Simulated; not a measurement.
System: MoS2 (slab).

Input file:

```
crystal:
  lattice:
    - [3.1532613985, 0.0, 0.0]
    - [-1.5766306992, 2.7308044759, 0.0]
    - [0.0, 0.0, 68.2319799035]
  atoms:
    - { symbol: S, position: [0.0, 0.0, 0.3449901133] }
    - { symbol: Mo, position: [0.6666666667, 0.3333333333, 0.3679533014] }
    - { symbol: S, position: [0.0, 0.0, 0.3908866504] }
    - { symbol: S, position: [0.6666666667, 0.3333333333, 0.4331088779] }
    - { symbol: Mo, position: [0.3333333333, 0.6666666667, 0.4560098816] }
    - { symbol: S, position: [0.6666666667, 0.3333333333, 0.4789419894] }
    - { symbol: S, position: [0.3333333333, 0.6666666667, 0.5210579835] }
    - { symbol: Mo, position: [0.0, 0.0, 0.5439577413] }
    - { symbol: S, position: [0.3333333333, 0.6666666667, 0.5668910122] }
    - { symbol: S, position: [0.0, 0.0, 0.6091164656] }
    - { symbol: Mo, position: [0.6666666667, 0.3333333333, 0.6320319175] }
    - { symbol: S, position: [0.0, 0.0, 0.6550086799] }
  periodic: [true, true, false]
basis:
  ecutwfc: 500
kpoints:
  mp_grid: { grid: [12, 12, 1] }
hamiltonian:
  xc: r2scan
scf:
  occupations: { method: gaussian, width: 0.02 }
output:
  forces: true
  stress: true
  eigenvalues: true
  write_density: true
  write_potential: true
  elf: true
  volumetric_format: npy
relax:
  adjacent_minimum: "off"
  f_tol: 0.005
  max_steps: 50
  cell: { stress_2d_tol: 0.02 }
```

Launched as:

```sh
dft run input.yaml --threads 4 --pin off --max-ram 10240MiB --backend cpu --events-out ev --progress --plain --runs-dir out
```

The fields are those of the relaxed geometry.

Computed without spin polarisation.

All numbers below come from DFT r2SCAN, scalar-relativistic, plane waves, PAW.

### Predict the valence pseudo-density and electron localisation function between the atoms.

Mo–S (2.41 Å): ρ at the midpoint is about 0.62 e/Å³; the ELF peaks at about 0.85 in the valence shell of S, 0.8 Å from its nucleus, and is about 0.45 at the midpoint.

### Does the calculation make it a metal, or give it a gap?

It is gapped, with a Kohn–Sham gap of 1.2 eV on the k-point mesh, an upper bound to the gap of this method.

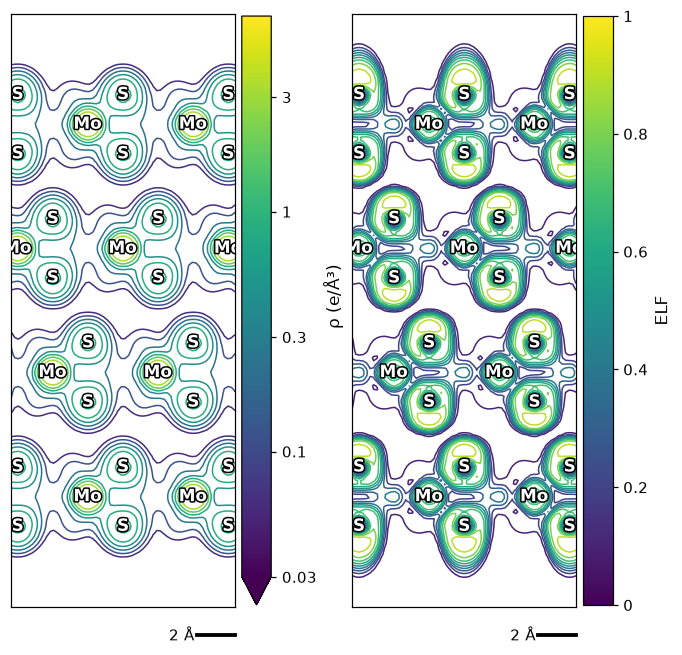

Computed valence pseudo-density and electron localisation function on the (110) plane of the calculation cell, a cut from vacuum to vacuum, in this order. 

In a PAW calculation such maps are meaningful between the atoms, not at the nuclei.

Cost: the r2SCAN cell relaxation behind this (12 atoms in its input) took 26 min (wall time) on 4 threads of Arm Neoverse N1, with a peak memory of 2.8 GiB. The host was shared with other jobs. The program was a development build.
